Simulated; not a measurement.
## ZnGeP2 (I-42d): a band-gap study from PBE to G0W0 at the band limit

The study climbs from cheap functionals to G0W0 on ZnGeP2 (I-42d) and then asks what each convergence step is worth.

Calculated with an electronic-structure code; density functionals, hybrids, G0W0, plane waves, PAW.

The database entry behind the starting cell differs from later determinations by our own check (c about 0.5 % long), so it need not match the best structure at ambient conditions.

## (1) Set-up

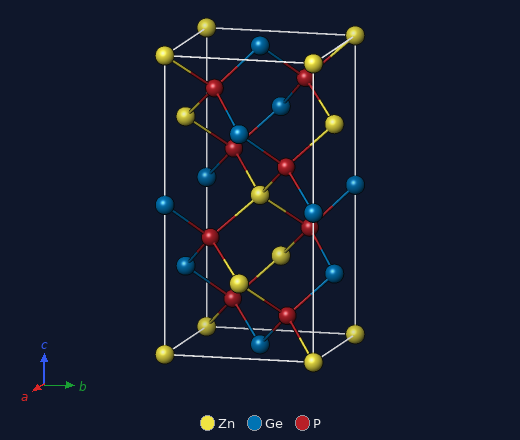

The cell as given, slightly off an axis (zinc yellow, germanium blue, phosphorus red). This picture shows the conventional cell, with its axes. Bonds to atoms that aren't drawn are left out. Some periodic images of atoms are drawn too.

The start is a cell from the Crystallography Open Database. The default PAW set here is soft_2. Its files were made with PBE.

## (2) Relaxing the structure

Gaps follow bond lengths, so the structure is brought to rest first.

This step: DFT, PBE, plane waves, PAW.

File input.yaml:

```yaml
crystal:
  lattice:
    - [-2.73, 2.73, 5.38]
    - [2.73, -2.73, 5.38]
    - [2.73, 2.73, -5.38]
  atoms:
    - { symbol: Zn, position: [0.0, 0.0, 0.0] }
    - { symbol: Zn, position: [0.75, 0.25, 0.5] }
    - { symbol: Ge, position: [0.5, 0.5, 0.0] }
    - { symbol: Ge, position: [0.25, 0.75, 0.5] }
    - { symbol: P, position: [0.375, 0.389, 0.514] }
    - { symbol: P, position: [0.611, 0.125, 0.986] }
    - { symbol: P, position: [0.875, 0.861, 0.486] }
    - { symbol: P, position: [0.139, 0.625, 0.014] }
kpoints:
  mp_grid: { grid: [6, 6, 6] }
hamiltonian:
  xc: pbe
scf:
  occupations: { method: fermi_dirac, width: 0.02 }
relax:
  f_tol: 0.02
  max_steps: 60
```

The run is started by

```bash
> dft run input.yaml --threads 3 --pin off --max-ram 92160MiB --backend cuda --events-out ev --progress --plain --runs-dir out --devices 1 --max-vram 13GiB
```

Numbers of over 12 decimals in the logs are rounded to 6 here.

The log of the run:

```text
GPUs: using 1 of 1 available (devices: 1).
Engine: dft, x86_64-unknown-linux-gnu
Pseudopotentials: kind: paw
Pseudopotential: Zn, paw, valence charge 12, recommended cutoff 420 eV (normal), Zn.paw
Pseudopotential: Ge, paw, valence charge 14, recommended cutoff 420 eV (normal), Ge.paw
Pseudopotential: P, paw, valence charge 5, recommended cutoff 420 eV (normal), P.paw
Functional definition: PBE
  parameter kappa = 0.804
  parameter beta = 0.066725
  exchange = pbe_x(kappa = kappa, mu = beta*pi^2/3)
  correlation = pbe_c(beta = beta)
device memory: the entry about to start is reckoned to put 2.8 GiB on a device that reports 53.6 GiB free (of which the cap on the GPU budget leaves the run 13.0 GiB)
GPU FFT provider: cuFFT
GPU libraries: cuBLAS 13.8.2, cuFFT 12.4.0, cuSOLVER 12.3.4
Crystal: 8 atoms, lattice volume = 160.386 Å³
Basis set: ecut = 420 eV, 3081 PW (Γ), exchange–correlation on 90×90×90 points (8 copies of the dense FFT grid, shifted against one another)
Bands: 44, of which v1, the nominal top of the filled ones, is band 36 counted from 1 (35 counted from 0)
Symmetry: 8 space group operations
Space group: I-42d (ITA 122), of the structure as read, at distance tolerance 5.4e-5 Å
k-points: 30 of 216 (time reversal used)
Non-local potential: Zn, projectors of the file, l = 0: 2, l = 1: 2, l = 2: 3, l = 3: 1
Non-local potential: Ge, projectors of the file, l = 0: 2, l = 1: 2, l = 2: 3, l = 3: 1
Non-local potential: P, projectors of the file, l = 0: 2, l = 1: 2, l = 2: 2
PAW form: soft (Blöchl's): semilocal exchange-correlation on the pseudo side does not see the compensation charge
PAW one-centre angular grid: Zn, 590 points (default); XC on 64 Gauss nodes
PAW one-centre angular grid: Ge, 590 points (default); XC on 64 Gauss nodes
PAW one-centre angular grid: P, 110 points (default); XC on 64 Gauss nodes
Initial density: superposition of atomic densities (neutral atoms: chi_scale 0, normalization atom), corrected by the library's trained network
Initial wavefunctions: pseudopotential atomic-orbital guess
GPU buffer pool allocated for 91125 grid points (all kernels)
GPU transforms: local potential and band sums: pruned to the plane-wave sphere, on 45×45×45
Functional: x = pbe(κ = 0.804, μ = 0.219515), c = pbe(β = 0.066725)
SCF iter   1: F=—  HF=-18252.493308 eV  |F-HF|=—  |Δ(HF+E_count)|=         —  Δρ=7.11e-4  dr2=4.74e-4  ethr=1.77e-3  ⟨swp⟩=9.1  Hψ=6660  notcnv=0
preconditioner: auto → Resta (q_TF=auto, 2.387 Å⁻¹)  ε∞=3.9  [insulator: Δε(μ)=1.384 eV  Ē_g=14.502 eV  σ=0.020 eV  W_gap=1.00  n_scr=36 (ndim 8)  ℏωp=24.9 eV  f_vac=0.006  D(μ)=0.00/eV (n_scr^D=0)  ε∞_Penn≈3.9]
SCF iter   2: F=—  HF=-18252.489739 eV  |F-HF|=—  |Δ(HF+E_count)|=   3.57e-3  Δρ=4.19e-4  dr2=1.45e-4  ethr=6.59e-7  ⟨swp⟩=3.2  Hψ=3030  notcnv=0  defer=13
[...]
iter 5 did not close the SCF: its close was put off for the readings that it lacked (scf_convergence_deferred on its scf_iter line)
SCF iter   5: F=-18252.489813 eV  HF=-18252.489814 eV  |F-HF|=7.42e-7  |Δ(HF+E_count)|=   9.56e-7  Δρ=2.59e-5  dr2=1.00e-6  ethr=5.37e-9  ⟨swp⟩=2.0  Hψ=2352  notcnv=0  defer=13
SCF iter   6: F=-18252.489814 eV  HF=-18252.489814 eV  |F-HF|=1.80e-7  |Δ(HF+E_count)|=   3.86e-8  Δρ=1.39e-5  dr2=2.30e-7  ethr=1.39e-9  ⟨swp⟩=3.0  Hψ=4356  notcnv=0
SCF 1 converged in 6 iterations: F = -18252.489814 eV  dr2 = 2.30e-7
[...]
relax step   1: F+E_penalty+E_count = -18252.48981421 eV  Δ(F+E_penalty+E_count) = +0.000e0 eV  max|allowed force component| = 7.084e-1 eV/Å  Δτ_max = 0.0000 Å  (6 SCF iters, dr2 threshold 1.00e-5 eV, accepted)
[...]
relax step   2: F+E_penalty+E_count = -18252.56650385 eV  Δ(F+E_penalty+E_count) = -7.669e-2 eV  max|allowed force component| = 2.338e-1 eV/Å  Δτ_max = 0.0407 Å  (5 SCF iters, dr2 threshold 3.14e-5 eV, accepted)
[...]
relax step   4: F+E_penalty+E_count = -18252.57598175 eV  Δ(F+E_penalty+E_count) = -2.119e-7 eV  max|allowed force component| = 3.172e-3 eV/Å  Δτ_max = 0.0000 Å  (3 SCF iters, accepted)
SCF converged after 3 iterations
Free energy (F): -18252.575982 eV
Harris-Foulkes:  -18252.575982 eV  (|F-HF|=3.81e-8)
Internal energy: -18252.575982 eV  (E = F + TS)
E sigma→0 (E₀):  -18252.575982 eV
Fermi energy:    7.917756 eV
--- Per-component energies (eV) ---
  E_band       = -279.320636
  E_kinetic    = 765.599688
  E_local      = -9268.232994  (includes V_loc(G=0)·N_el)
  E_nonlocal   = 2195.800149
  E_hartree    = 3973.193035
  E_xc         = -672.695754
  E_vxc        = -477.751799  (∫ρ·V_xc dr)
  E_paw        = -9967.983120  (= ΣΔE_a)
  E_vpaw       = -1441.113523  (= ΣTr[D̂ρ^β])
  E_aug_tail   = -0.000049  (compensation charges beyond the density's cutoff)
  E_ewald      = -5278.256936
  E_smearing   = -0.000000  (= −TS)
  E_closure    = 0.000000  (closes the sum)
  Σ components = -18252.575982   (vs F -18252.575982, Δ=0.00e0)
--- Forces (eV/Å), atoms counted from 1 ---
  atom   1  Zn     0.00000000     0.00000000     0.00000000
  atom   2  Zn     0.00000000    -0.00000000     0.00000000
  atom   3  Ge     0.00000000     0.00000000     0.00000000
  atom   4  Ge     0.00000000     0.00000000     0.00000000
  atom   5  P     -0.00317151    -0.00000000     0.00000000
  atom   6  P     -0.00000000     0.00317151     0.00000000
  atom   7  P      0.00317151     0.00000000     0.00000000
  atom   8  P     -0.00000000    -0.00317151    -0.00000000
  max |Σ_I F_I| component: 2.17e-17 eV/Å
--- Relaxed structure (4 steps of the walk, 4 accepted, 0 SCFs on fresh bases) ---
  F+E_penalty+E_count = -18252.57598175 eV   max|allowed force component| = 3.172e-3 eV/Å
  atoms:
    - { symbol: Zn, position: [-1.5885746117003715e-19, 0, -2.382861917550557e-19] }
    - { symbol: Zn, position: [0.75, 0.250000, 0.5] }
    - { symbol: Ge, position: [0.5, 0.5, -2.382861917550561e-19] }
    - { symbol: Ge, position: [0.250000, 0.75, 0.5] }
    - { symbol: P, position: [0.375, 0.377880, 0.502880] }
    - { symbol: P, position: [0.622120, 0.125000, 0.997120] }
    - { symbol: P, position: [0.875, 0.872120, 0.497120] }
    - { symbol: P, position: [0.127880, 0.625, 0.00287999] }
```

Elapsed: 9.9 s, on 1 × NVIDIA H100 80GB HBM3 (shared by 6 runs) with 3 threads of AMD EPYC 7R13 (Zen 3), shared host; peak memory 0.99 GiB; 7 s of CPU time.

Step by step:

```
step  energy less that of the first step (eV)  largest force component (eV/Å)
   1                                   0.0000                          0.7084
   2                                  -0.0767                          0.2338
   3                                  -0.0862                          0.0031
   4                                  -0.0862                          0.0032
```

The run keeps the 8 symmetry operations that it works with, so distortions that break them were not tested.

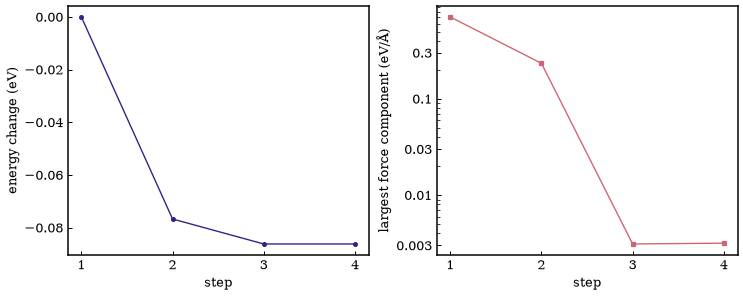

Energy and largest force along the relaxation.

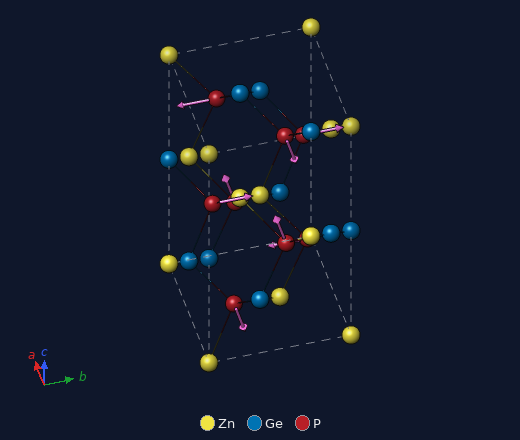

Displacements in the relaxation, exaggerated; the longest in the cell stands for 0.06 Å. Bonds to atoms that aren't drawn are left out. Some periodic images of atoms are drawn too.

The atoms that moved most (Å):

```
atom      dx      dy     dz  length
  P7   0.061   0.000  0.000   0.061
  P8   0.000  -0.061  0.000   0.061
  P5  -0.061   0.000  0.000   0.061
  P6   0.000   0.061  0.000   0.061
```

The relaxed structure:

```cif
data_structure
_symmetry_space_group_name_H-M 'P 1'
_symmetry_Int_Tables_number 1
_cell_length_a 6.6219
_cell_length_b 6.6219
_cell_length_c 6.6219
_cell_angle_alpha 131.306
_cell_angle_beta 131.306
_cell_angle_gamma 71.328
_cell_volume 160.39
loop_
_atom_site_label
_atom_site_type_symbol
_atom_site_fract_x
_atom_site_fract_y
_atom_site_fract_z
_atom_site_occupancy
Zn1 Zn 0.00000 0.00000 0.00000 1
Zn2 Zn 0.75000 0.25000 0.50000 1
Ge3 Ge 0.50000 0.50000 0.00000 1
Ge4 Ge 0.25000 0.75000 0.50000 1
P5 P 0.37500 0.37788 0.50288 1
P6 P 0.62212 0.12500 0.99712 1
P7 P 0.87500 0.87212 0.49712 1
P8 P 0.12788 0.62500 0.00288 1
```

## (3) PBE bands

Levels along a band path, at the cheap level, show where the edges lie and whether the meshes to come will hold them.

File input.yaml:

```yaml
crystal:
  lattice:
    - [-2.73, 2.73, 5.38]
    - [2.73, -2.73, 5.38]
    - [2.73, 2.73, -5.38]
  atoms:
    - { symbol: Zn, position: [0.0, 0.0, 0.0] }
    - { symbol: Zn, position: [0.75, 0.25, 0.5] }
    - { symbol: Ge, position: [0.5, 0.5, 0.0] }
    - { symbol: Ge, position: [0.25, 0.75, 0.5] }
    - { symbol: P, position: [0.375, 0.3778799897, 0.5028799897] }
    - { symbol: P, position: [0.6221200103, 0.125, 0.9971200103] }
    - { symbol: P, position: [0.875, 0.8721200103, 0.4971200103] }
    - { symbol: P, position: [0.1278799897, 0.625, 0.0028799897] }
kpoints:
  mp_grid: { grid: [6, 6, 6] }
  band_path:
    path:
      - [[0.0, 0.0, 0.0], [0.0, 0.0, 0.5], [0.25, 0.25, 0.25], [0.0, 0.5, 0.0], [0.0, 0.0, 0.0], [0.5, 0.5, -0.5], [0.31437256, 0.68562744, -0.31437256]]
      - [[-0.31437256, 0.31437256, 0.31437256], [0.0, 0.0, 0.0]]
      - [[0.0, 0.0, 0.5], [-0.12874511, 0.12874511, 0.5]]
      - [[0.5, 0.5, -0.12874511], [0.5, 0.5, -0.5]]
    npoints: 10
hamiltonian:
  xc: pbe
scf:
  occupations: { method: fermi_dirac, width: 0.02 }
  n_extra_bands: 6
output:
  eigenvalues: true
  forces: true
  stress: true
  write_density: true
  write_potential: true
  elf: true
  volumetric_format: npy
```

The log of the run:

```text
[...]
GPUs: using 1 of 1 available (devices: 1).
[...]
GPU FFT provider: cuFFT
GPU libraries: cuBLAS 13.8.2, cuFFT 12.4.0, cuSOLVER 12.3.4
Crystal: 8 atoms, lattice volume = 160.386 Å³
Basis set: ecut = 420 eV, 3081 PW (Γ), exchange–correlation on 90×90×90 points (8 copies of the dense FFT grid, shifted against one another)
Bands: 42, of which v1, the nominal top of the filled ones, is band 36 counted from 1 (35 counted from 0)
Symmetry: 8 space group operations
[...]
k-points: 30 of 216 (time reversal used)
[...]
GPU buffer pool allocated for 91125 grid points (all kernels)
[...]
SCF iter   1: F=—  HF=-18252.579081 eV  |F-HF|=—  |Δ(HF+E_count)|=         —  Δρ=6.52e-4  dr2=3.49e-4  ethr=1.77e-3  ⟨swp⟩=9.2  Hψ=6064  notcnv=0
[...]
SCF iter   7: F=-18252.575982 eV  HF=-18252.575982 eV  |F-HF|=1.18e-8  |Δ(HF+E_count)|=   2.66e-7  Δρ=2.13e-6  dr2=8.60e-9  ethr=1.39e-10  ⟨swp⟩=14.5  Hψ=10633  notcnv=0
SCF 1 converged in 7 iterations: F = -18252.575982 eV  dr2 = 8.60e-9
[...]
NSCF: frozen V_eff on 94 k-points
SCF converged after 7 iterations
Free energy (F): -18252.575982 eV
[...]
Internal energy: -18252.575982 eV  (E = F + TS)
E sigma→0 (E₀):  -18252.575982 eV
Fermi energy:    7.917811 eV
[...]
--- Forces (eV/Å), atoms counted from 1 ---
  atom   1  Zn     0.00000000     0.00000000     0.00000000
  atom   2  Zn     0.00000000    -0.00000000     0.00000000
  atom   3  Ge     0.00000000     0.00000000     0.00000000
  atom   4  Ge     0.00000000     0.00000000     0.00000000
  atom   5  P     -0.00320568     0.00000000     0.00000000
  atom   6  P     -0.00000000     0.00320568     0.00000000
  atom   7  P      0.00320568     0.00000000     0.00000000
  atom   8  P     -0.00000000    -0.00320568     0.00000000
  max |Σ_I F_I| component: 2.08e-17 eV/Å
--- Stress (GPa, compression-positive) ---
        1.738694      -0.000000       0.000000
       -0.000000       1.738694       0.000000
        0.000000      -0.000000       1.779124
  P = ⅓ Tr σ = 1.7522 GPa (17.522 kbar)
--- Band table (eV; the first three rows and the last of 30) ---
  k-point 0: bands = [... 32 lower, 4.7605, 7.2519, 7.2519, 7.3335, 8.6617, 8.7344, 8.9508, 10.4788, ... 2 higher]
  k-point 1: bands = [... 32 lower, 5.0633, 5.6871, 6.6318, 7.1463, 9.0024, 9.3489, 10.2714, 10.4956, ... 2 higher]
  k-point 2: bands = [... 32 lower, 5.3880, 5.5406, 6.1250, 6.8471, 9.2162, 9.2908, 10.1078, 10.9850, ... 2 higher]
  k-point 29: bands = [... 32 lower, 5.4127, 5.4127, 5.9789, 5.9789, 8.5749, 8.5749, 8.8207, 8.8207, ... 2 higher]
```

Elapsed: 7.8 s, on 1 × NVIDIA H100 80GB HBM3 (shared by 6 runs) with 3 threads; peak memory 1 GiB.

This step gave:

```yaml
pressure: 1.752 GPa
filled_bands: 36
gap: 1.197 eV
valence_top_at: Γ
conduction_bottom_at: X
least_direct_gap: 1.328 eV
```

The gap is indirect, with the least direct gap 0.13 eV higher.

Electronic bands along the path, in eV, zero at the top of the highest nominally filled band:

```
     point  band 33  band 34  band 35  band 36  band 37  band 38  band 39  band 40
         Γ    -2.57    -0.08    -0.08     0.00     1.33     1.40     1.62     3.15
         X    -1.20    -1.20    -0.75    -0.75     1.20     1.20     3.01     3.01
         P    -1.18    -1.18    -1.11    -1.11     1.82     1.82     2.85     2.85
         N    -2.47    -1.87    -1.64    -0.96     2.37     2.50     2.80     3.95
         Γ    -2.57    -0.08    -0.08     0.00     1.33     1.40     1.62     3.15
         M    -1.92    -1.92    -1.35    -1.35     1.24     1.24     1.49     1.49
         S    -2.35    -2.08    -1.16    -0.85     1.42     2.47     2.53     3.15
jump to S0    -2.35    -2.08    -1.16    -0.85     1.42     2.47     2.53     3.15
         Γ    -2.57    -0.08    -0.08     0.00     1.33     1.40     1.62     3.15
 jump to X    -1.20    -1.20    -0.75    -0.75     1.20     1.20     3.01     3.01
         R    -1.30    -1.30    -1.09    -1.09     1.57     1.57     3.48     3.48
 jump to G    -1.30    -1.30    -1.09    -1.09     1.57     1.57     3.48     3.48
         M    -1.92    -1.92    -1.35    -1.35     1.24     1.24     1.49     1.49
```

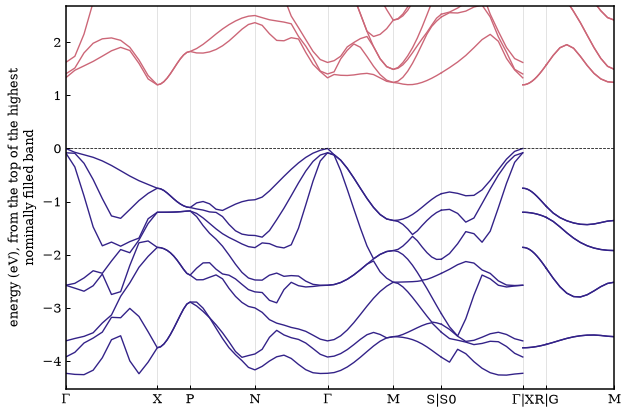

Electronic bands along the path; lines of filled and empty bands in two colours.

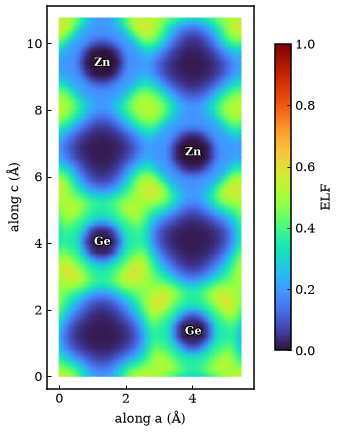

ELF in the ac plane of the conventional cell at fractional y = 0.000, with atoms of Zn and Ge within 0.2 Å of it. It is the smooth field of the valence electrons, not physical close to the nuclei. The map starts off the cell's origin, so that atoms lie inside it.

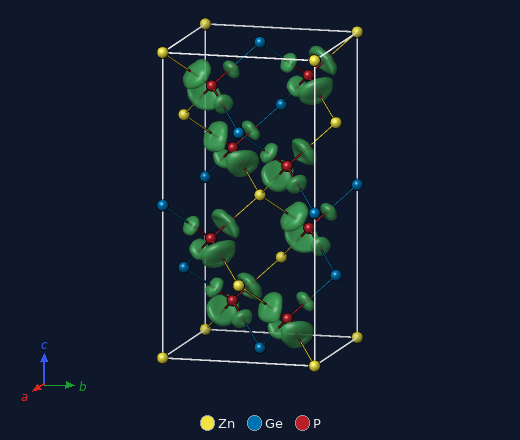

Surface of ELF = 0.84. Bonds to atoms that aren't drawn are left out.

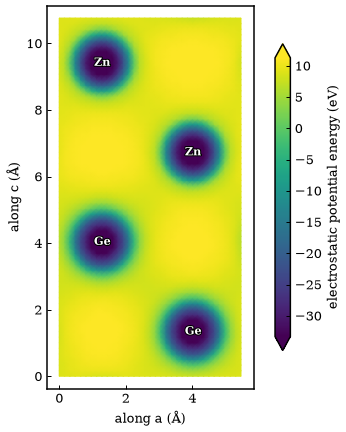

Electrostatic potential energy in the ac plane of the conventional cell at fractional y = 0.000, with atoms of Zn and Ge within 0.2 Å of it. With pseudopotentials it is smooth inside the atoms' cores, unlike the true potential. The map starts off the cell's origin, so that atoms lie inside it.

## (4) LDA

A second semilocal functional shows how much of the gap hangs on that choice alone.

This step: DFT, LDA, plane waves, PAW.

input.yaml, the sections that differ from step 3:

```yaml
kpoints:
  mp_grid: { grid: [6, 6, 6] }
  band_path:
    path:
      - [0.0, 0.0, 0.0]
      - [0.0, 0.0, 0.5]
      - [0.25, 0.25, 0.25]
      - [0.0, 0.5, 0.0]
      - [0.5, 0.5, -0.5]
      - [0.31437256, 0.68562744, -0.31437256]
      - [-0.31437256, 0.31437256, 0.31437256]
      - [-0.12874511, 0.12874511, 0.5]
    npoints: 1
hamiltonian:
  xc: lda
scf:
  occupations: { method: fixed }
  n_extra_bands: 6
# crystal, output: as in step 3
```

The log of the run:

```text
[...]
GPUs: using 1 of 1 available (devices: 1).
[...]
GPU FFT provider: cuFFT
GPU libraries: cuBLAS 13.8.2, cuFFT 12.4.0, cuSOLVER 12.3.4
Crystal: 8 atoms, lattice volume = 160.386 Å³
Basis set: ecut = 420 eV, 3081 PW (Γ)
Bands: 42, of which v1, the nominal top of the filled ones, is band 36 counted from 1 (35 counted from 0)
Symmetry: 8 space group operations
[...]
k-point 0: bands = [... 32 lower, 4.4806, 6.9983, 6.9983, 7.0801, 8.2300, 8.3421, 8.5670, 10.1443, ... 2 higher]
  k-point 1: bands = [... 32 lower, 4.7839, 5.3840, 6.3609, 6.8911, 8.6173, 8.9829, 9.9165, 10.1507, ... 2 higher]
  k-point 2: bands = [... 32 lower, 5.0954, 5.2732, 5.8526, 6.5875, 8.8477, 8.9393, 9.7254, 10.5981, ... 2 higher]
  k-point 29: bands = [... 32 lower, 5.1400, 5.1400, 5.7087, 5.7087, 8.2022, 8.2022, 8.4331, 8.4331, ... 2 higher]
[key lines of the parts left out:]
SCF converged after 8 iterations
Free energy (F): -17829.446390 eV
Fermi energy:    7.080103 eV
P = ⅓ Tr σ = -3.5255 GPa (-35.255 kbar)
```

It took 7.2 s on 1 × NVIDIA H100 80GB HBM3 (shared by 6 runs) with 3 threads; peak memory 0.96 GiB.

This step gave:

```yaml
pressure: -3.526 GPa
gap: 1.057 eV
valence_top_at: Γ
conduction_bottom_at: X
least_direct_gap: 1.150 eV
```

The gap stands −0.14 eV against PBE.

## (5) PBE+SOC

The many-body steps leave out spin-orbit coupling, so its effect is taken from a two-component run, with twice the bands.

This step: DFT, PBE with spin-orbit coupling, plane waves, PAW.

input.yaml: that of step 4 with these lines changed.

```diff
@@ -28,6 +28,9 @@
 hamiltonian:
-  xc: lda
+  xc: pbe
 scf:
-  occupations: { method: fixed }
-  n_extra_bands: 6
+  occupations: { method: fermi_dirac, width: 0.02 }
+  n_extra_bands: 12
+magnetization:
+  noncollinear: true
+  spin_orbit: true
 output:
@@ -36,5 +39 @@
   stress: true
-  write_density: true
-  write_potential: true
-  elf: true
-  volumetric_format: npy
```

The log of the run:

```text
[...]
GPUs: using 1 of 1 available (devices: 1).
[...]
non-collinear run that drives no moment, with spin-orbit: no starting moment large enough to seed its density (crystal.atoms[].spin), no starting occupations that ask for one, no magnetisation constraint and no magnetic field, so the semilocal B_xc is pinned to zero
[...]
k-point 0: bands = [... 68 lower, 7.2765, 7.2765, 7.3430, 7.3430, 8.6619, 8.6619, 8.7341, 8.7341, ... 8 higher]
  k-point 1: bands = [... 68 lower, 6.6220, 6.6389, 7.1445, 7.1492, 9.0020, 9.0024, 9.3434, 9.3534, ... 8 higher]
  k-point 2: bands = [... 68 lower, 6.1189, 6.1306, 6.8451, 6.8483, 9.2158, 9.2159, 9.2851, 9.2957, ... 8 higher]
  k-point 29: bands = [... 68 lower, 5.9783, 5.9783, 5.9783, 5.9783, 8.5751, 8.5751, 8.5751, 8.5751, ... 8 higher]
[key lines of the parts left out:]
SCF converged after 9 iterations
Magnetization: |M| = 0.0000 μB,  M = (+0.0000, +0.0000, +0.0000) μB
Free energy (F): -18252.924441 eV
Fermi energy:    7.922535 eV
P = ⅓ Tr σ = 1.7386 GPa (17.386 kbar)
```

The job ended after 9.8 s (1 × NVIDIA H100 80GB HBM3 (shared by 6 runs) with 3 threads; peak memory 1.1 GiB; 15 s of CPU time).

This step gave:

| Item | Value |
| --- | --- |
| pressure | 1.739 GPa |
| gap | 1.185 eV |
| valence top at | Γ |
| conduction bottom at | X |
| least direct gap | 1.319 eV |

The gap stands −0.01 eV against PBE.

(Continued in part 2 of 3.)

[Paths, hosts, dates, memory and timing lines, banners, echoed tables and standing remarks are left out of the program output.]

[Logs are printed without paths, hosts, clocks, repeated set-up lines and the standing remarks that a program may print on its own settings, such as how far it seeks lower states.]

[Runs of the session that timed out or met a known fault of the program may be left out.]

[Cells called generated may have been cut or substituted from an entry of the Crystallography Open Database or the Materials Project.]

[Hosts, paths, dates, database ids (printed as entryN), source tags and the programs' standing remarks are cut or masked in the printed files.]
